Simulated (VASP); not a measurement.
In$_{2}$Si$_{2}$O$_{7}$: dielectric calculation (part 1 of 2)

- system: In$_{2}$Si$_{2}$O$_{7}$ (C2/m, 11 atoms in the cell)
- method: Kohn-Sham DFT of a periodic cell, PBE, VASP PAW PBE potentials, recommended, no spin polarisation (VASP 6.6.1)

The structure derives from an entry of the Crystallography Open Database. It belongs to a series of runs on one base structure; here: grid = ENCUT=400 k=3x3x3 EDIFF=1e-08 PREC=Accurate LREAL=False SIGMA=0.01.

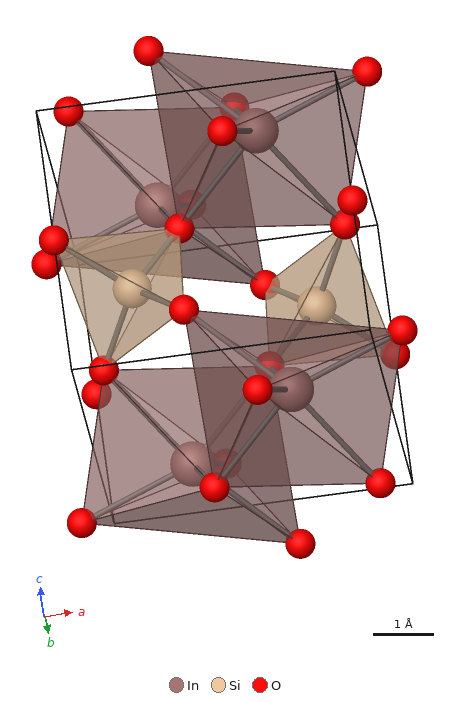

Fig. 1: The structure (polyhedral view of the cell of the calculation, seen at an oblique angle; polyhedra are completed across the faces of the cell).

INCAR:
```
SYSTEM = In2Si2O7
PREC     = Accurate       ! precision mode
ENCUT    = 400            ! plane-wave cutoff, eV
EDIFF    = 1E-8           ! SCF threshold, eV
ISMEAR   = 0              ! smearing method
SIGMA    = 0.01           ! smearing width, eV
LREAL    = .False.        ! projectors in reciprocal space
LASPH    = .True.         ! aspherical terms in the spheres
NELM     = 100            ! most SCF steps
ALGO     = Normal         ! electronic algorithm
ISIF     = 2              ! what is computed and relaxed
LWAVE    = .False.        ! write WAVECAR
LCHARG   = .False.        ! write CHGCAR
GGA      = PE             ! functional
LEPSILON = .True.         ! dielectric tensor by DFPT
```

KPOINTS:
```
regular mesh
0
Gamma
  3 3 3
  0 0 0
```

POSCAR:
```
In2Si2O7
1.0
    3.3130000000     -4.3020000000      0.0000000000
    3.3130000000      4.3020000000      0.0000000000
   -1.0540412082      0.0000000000      4.5874661995
In Si O
2 2 7
Direct
    0.3077100000      0.6922900000      0.0000000000
    0.6922900000      0.3077100000      0.0000000000
    0.7797000000      0.7797000000      0.5899000000
    0.2203000000      0.2203000000      0.4101000000
    0.3912000000      0.0784000000      0.2183000000
    0.9216000000      0.6088000000      0.7817000000
    0.6088000000      0.9216000000      0.7817000000
    0.0784000000      0.3912000000      0.2183000000
    0.6098000000      0.6098000000      0.2823000000
    0.3902000000      0.3902000000      0.7177000000
    0.0000000000      0.0000000000      0.5000000000
```

Hardware: 1 thread of Intel Xeon (Sapphire Rapids), 256 GiB of memory available, shared host.

Launch command:
```bash
cat potpaw_PBE.64/In_d/POTCAR potpaw_PBE.64/Si/POTCAR potpaw_PBE.64/O/POTCAR > POTCAR
mpirun -np 1 vasp_std > vasp.out
```

OSZICAR:
```
N       E                     dE             d eps       ncg     rms          rms(c)
DAV:   1     0.916003191829E+03    0.91600E+03   -0.32080E+04   900   0.172E+03
DAV:   2     0.570712217897E+02   -0.85893E+03   -0.82791E+03  1032   0.500E+02
DAV:   3    -0.785247187820E+02   -0.13560E+03   -0.13365E+03   993   0.213E+02
DAV:   4    -0.867173589467E+02   -0.81926E+01   -0.81431E+01  1208   0.562E+01
DAV:   5    -0.869688899231E+02   -0.25153E+00   -0.25107E+00  1128   0.940E+00    0.259E+01
DAV:   6    -0.751405124202E+02    0.11828E+02   -0.46417E+01  1488   0.725E+01    0.165E+01
DAV:   7    -0.753598336807E+02   -0.21932E+00   -0.42791E+00  1056   0.108E+01    0.545E+00
DAV:   8    -0.753209159819E+02    0.38918E-01   -0.25545E-01  1256   0.354E+00    0.299E+00
DAV:   9    -0.753207998786E+02    0.11610E-03   -0.70229E-02  1352   0.263E+00    0.446E-01
DAV:  10    -0.753223438770E+02   -0.15440E-02   -0.11071E-02  1280   0.878E-01    0.403E-01
[... 155 further cycles ...]
RMM:   3    -0.831160819011E+00    0.10555E-01   -0.32656E-02  1582   0.831E-01    0.943E-01
RMM:   4    -0.859004999398E+00   -0.27844E-01   -0.14621E-02  1515   0.670E-01    0.228E-01
RMM:   5    -0.875660637585E+00   -0.16656E-01   -0.30812E-03  1612   0.323E-01    0.807E-02
RMM:   6    -0.878714038133E+00   -0.30534E-02   -0.69031E-04  1555   0.134E-01    0.273E-02
RMM:   7    -0.879352811037E+00   -0.63877E-03   -0.18327E-04  1615   0.586E-02    0.314E-02
RMM:   8    -0.879209412901E+00    0.14340E-03   -0.43243E-05  1685   0.254E-02    0.569E-02
RMM:   9    -0.879415614302E+00   -0.20620E-03   -0.86856E-06  1575   0.153E-02    0.270E-02
RMM:  10    -0.879445224297E+00   -0.29610E-04    0.13699E-06  1681   0.635E-03    0.235E-02
RMM:  11    -0.879444906515E+00    0.31778E-06   -0.51183E-07  1741   0.285E-03    0.231E-02
RMM:  12    -0.879444962597E+00   -0.56082E-07   -0.12106E-06  1813   0.173E-03    0.235E-02
```

Parts of OUTCAR:
```
SYSTEM = In2Si2O7
   PREC = Accurate
   ENCUT = 400
   EDIFF = 1E-8
   ISMEAR = 0
   LREAL = .False.
   LASPH = .True.
   NELM = 100
   ISIF = 2
   GGA = PE
   LEPSILON = .True.

 Found     10 irreducible k-points:

 Following reciprocal coordinates:
            Coordinates               Weight
  0.000000  0.000000  0.000000      1.000000
  0.333333  0.000000  0.000000      4.000000
  0.333333  0.333333  0.000000      2.000000
 -0.333333  0.333333  0.000000      2.000000
  0.000000  0.000000  0.333333      2.000000
  0.333333  0.000000  0.333333      4.000000
   k-points           NKPTS =     10   k-points in BZ     NKDIM =     10   number of bands    NBANDS=     45
   number of dos      NEDOS =    301   number of ions     NIONS =     11
   total plane-waves  NPLWV =  41472
   dimension x,y,z NGX =    36 NGY =   36 NGZ =   32
   dimension x,y,z NGXF=    72 NGYF=   72 NGZF=   64
   ions per type =               2   2   7
   NGX,Y,Z   is equivalent  to a cutoff of  11.02, 11.02, 11.30 a.u.
   NGXF,Y,Z  is equivalent  to a cutoff of  22.04, 22.04, 22.60 a.u.
 SYSTEM =  In2Si2O7
   PREC   = accura    normal or accurate (medium, high low for compatibility)
   ISTART =      0    job   : 0-new  1-cont  2-samecut
   ICHARG =      2    charge: 1-file 2-atom 10-const
   ISPIN  =      1    spin polarized calculation?
   LNONCOLLINEAR =      F non collinear calculations
   LSORBIT =      F    spin-orbit coupling
   LASPH  =      T    aspherical Exc in radial PAW
   ENCUT  =  400.0 eV  29.40 Ry    5.42 a.u.   8.85  8.85  7.68*2*pi/ulx,y,z
   NELM   =    100;   NELMIN=  2; NELMDL= -5     # of ELM steps
   EDIFF  = 0.1E-07   stopping-criterion for ELM
   LREAL  =      F    real-space projection
   EDIFFG = 0.1E-06   stopping-criterion for IOM
   NSW    =      0    number of steps for IOM
   IBRION =     -1    ionic relax: 0-MD 1-quasi-New 2-CG
   NFREE  =      0    steps in history (QN), initial steepest desc. (CG)
   ISIF   =      2    stress and relaxation
   ISYM   =      2    0-nonsym 1-usesym 2-fastsym
   POTIM  = 0.5000    time-step for ionic-motion
   TEBEG  =    0.0;   TEEND  =   0.0 temperature during run
   PSTRESS=    0.0 pullay stress
   NELECT =      76.0000    total number of electrons
   NUPDOWN=      -1.0000    fix difference up-down
   EMIN   =  10.00;   EMAX   =-10.00  energy-range for DOS
   EFERMI =   0.00;   METHOD = LEGACY
   ISMEAR =     0;   SIGMA  =   0.01  broadening in eV -4-tet -1-fermi 0-gaus
   EFERMI_NEDOS =   21; number of points for ismear=-14 and -15
   IALGO  =     38    algorithm
   IMIX   =      4    mixing-type and parameters
     AMIX     =   0.40;   BMIX     =  1.00
     AMIX_MAG =   1.60;   BMIX_MAG =  1.00
  volume/ion in A,a.u.               =      11.89        80.22
  Fermi-wavevector in a.u.,A,eV,Ry     =   1.366201  2.581745 25.395328  1.866504
  Thomas-Fermi vector in A             =   2.492362
   LORBIT       =      0    0 simple, 1 ext, 2 COOP (PROOUT), +10 PAW based schemes
   GGA     = PE    functional components
   LHFCALC =     F    Hartree Fock is set to
   AEXX    =    0.0000 exact exchange contribution
   IVDW    =     0    specifies the selected vdW correction
   LEPSILON=     T    determine dielectric tensor
   LRPA    =     F    only Hartree local field effects (RPA)
 non-spin polarized calculation
 Gauss-broadening in eV      SIGMA  =   0.01
  energy-cutoff  :      400.00
  volume of cell :      130.77
 maximum number of plane-waves:      2392
   NGX = 17   NGY = 17   NGZ = 15

--------------------------------------- Ionic step        1  -------------------------------------------

 number of electron      76.0000038 magnetization

 E-fermi :   4.0838     XC(G=0): -10.5152     alpha+bet :-12.8465

 val. band max:        4.0206585676   @ k =   0.0000   0.0000   0.0000
 cond. band min:       7.1309803112   @ k =   0.0000   0.0000   0.0000
 fundamental gap:      3.1103217436
 Fermi energy:         4.0837882781

 k-point     1 :       0.0000    0.0000    0.0000
  band No.  band energies     occupation
      1     -15.0542      2.00000
      2     -13.7389      2.00000
      3     -13.5052      2.00000
      4     -13.1349      2.00000
      5     -13.0135      2.00000
      6     -12.9480      2.00000
      7     -12.9068      2.00000
      8      -8.2018      2.00000
      9      -8.0593      2.00000
     10      -8.0555      2.00000
     11      -8.0421      2.00000
     12      -8.0060      2.00000
     13      -7.9948      2.00000
     14      -7.9553      2.00000
     15      -7.9039      2.00000
     16      -7.8779      2.00000
     17      -7.7177      2.00000
     18      -3.2805      2.00000
     19      -2.8577      2.00000
     20      -1.4089      2.00000
     21      -0.4290      2.00000
     22      -0.3839      2.00000
     23       0.0261      2.00000
     24       0.5313      2.00000
     25       0.5389      2.00000
     26       1.1817      2.00000
     27       1.3211      2.00000
     28       1.3722      2.00000
     29       2.1751      2.00000
     30       2.1760      2.00000
     31       2.4983      2.00000
     32       2.7619      2.00000
     33       2.8226      2.00000
     34       3.0473      2.00000
     35       3.2503      2.00000
     36       3.5268      2.00000
     37       3.6336      2.00000
     38       4.0207      2.00000
     39       7.1310      0.00000
     40      10.5619      0.00000
     41      12.0254      0.00000
     42      12.5770      0.00000
     43      12.7105      0.00000
     44      14.4646      0.00000
     45      14.4987      0.00000

 k-point     2 :       0.3333    0.0000    0.0000
  band No.  band energies     occupation
      1     -14.8421      2.00000
      2     -14.1889      2.00000
      3     -13.2782      2.00000
      4     -13.1309      2.00000
      5     -13.0521      2.00000
      6     -12.9348      2.00000
      7     -12.9183      2.00000
      8      -8.2003      2.00000
      9      -8.1472      2.00000
     10      -8.0967      2.00000
     11      -8.0647      2.00000
     12      -8.0521      2.00000
     13      -7.9447      2.00000
     14      -7.9042      2.00000
     15      -7.8785      2.00000
     16      -7.7588      2.00000
     17      -7.6722      2.00000
     18      -3.7422      2.00000
     19      -2.2163      2.00000
     20      -1.3039      2.00000
     21      -0.5009      2.00000
     22      -0.3911      2.00000
     23      -0.1076      2.00000
     24       0.4649      2.00000
     25       0.5407      2.00000
     26       1.0723      2.00000
     27       1.3344      2.00000
     28       1.5978      2.00000
     29       1.9023      2.00000
     30       2.0769      2.00000
     31       2.3047      2.00000
     32       2.7342      2.00000
     33       2.7612      2.00000
     34       3.2106      2.00000
     35       3.3870      2.00000
     36       3.4692      2.00000
     37       3.6246      2.00000
     38       3.9100      2.00000
     39       8.4157      0.00000
     40      10.1048      0.00000
     41      11.9559      0.00000
     42      12.5860      0.00000
     43      13.1034      0.00000
     44      13.3806      0.00000
     45      14.2323      0.00000

 k-point     3 :       0.3333    0.3333    0.0000
  band No.  band energies     occupation
      1     -14.6991      2.00000
      2     -14.2652      2.00000
      3     -13.2946      2.00000
      4     -13.2053      2.00000
      5     -13.0729      2.00000
      6     -13.0374      2.00000
      7     -12.8288      2.00000
      8      -8.2076      2.00000
      9      -8.1571      2.00000
     10      -8.1216      2.00000
     11      -8.0755      2.00000
     12      -8.0497      2.00000
     13      -7.9263      2.00000
     14      -7.8910      2.00000
     15      -7.8496      2.00000
     16      -7.7509      2.00000
     17      -7.5960      2.00000
     18      -3.8498      2.00000
     19      -1.4808      2.00000
     20      -1.2485      2.00000
     21      -1.1059      2.00000
     22      -0.4924      2.00000
     23       0.2282      2.00000
     24       0.2496      2.00000
     25       0.3434      2.00000
     26       0.6513      2.00000
     27       1.3902      2.00000
     28       1.5634      2.00000
     29       1.6432      2.00000
     30       2.1677      2.00000
     31       2.5955      2.00000
     32       2.8448      2.00000
     33       2.9599      2.00000
     34       3.3296      2.00000
     35       3.3663      2.00000
     36       3.4577      2.00000
     37       3.6552      2.00000
     38       3.8072      2.00000
     39       9.4414      0.00000
     40       9.8401      0.00000
     41      11.6974      0.00000
     42      12.4805      0.00000
     43      12.8327      0.00000
     44      13.2530      0.00000
     45      14.3636      0.00000

 k-point     4 :      -0.3333    0.3333    0.0000
  band No.  band energies     occupation
      1     -14.8714      2.00000
      2     -13.8374      2.00000
      3     -13.4853      2.00000
      4     -13.2047      2.00000
      5     -13.1583      2.00000
      6     -13.0364      2.00000
      7     -12.8286      2.00000
      8      -8.1867      2.00000
      9      -8.1790      2.00000
     10      -8.1241      2.00000
     11      -8.0715      2.00000
     12      -8.0601      2.00000
     13      -7.9402      2.00000
     14      -7.9080      2.00000
     15      -7.8395      2.00000
     16      -7.6644      2.00000
     17      -7.6555      2.00000
     18      -3.5393      2.00000
     19      -2.1741      2.00000
     20      -1.4205      2.00000
     21      -0.7790      2.00000
     22      -0.2618      2.00000
     23      -0.2101      2.00000
     24       0.4197      2.00000
     25       0.5050      2.00000
     26       0.6532      2.00000
     27       1.4926      2.00000
     28       1.6983      2.00000
     29       2.0480      2.00000
     30       2.3198      2.00000
     31       2.4204      2.00000
     32       2.6804      2.00000
     33       2.7398      2.00000
     34       3.1399      2.00000
     35       3.2482      2.00000
     36       3.4888      2.00000
     37       3.6343      2.00000
     38       3.9861      2.00000
     39       8.8253      0.00000
     40      10.3326      0.00000
     41      12.2034      0.00000
     42      12.4751      0.00000
     43      12.7726      0.00000
     44      13.1256      0.00000
     45      14.0500      0.00000
```

Cost: the VASP run behind this (11 atoms in its input) took 7.1 min on one MPI rank of Intel Xeon Platinum 8488C (Sapphire Rapids). The machine was shared with other jobs, which can slow a run.
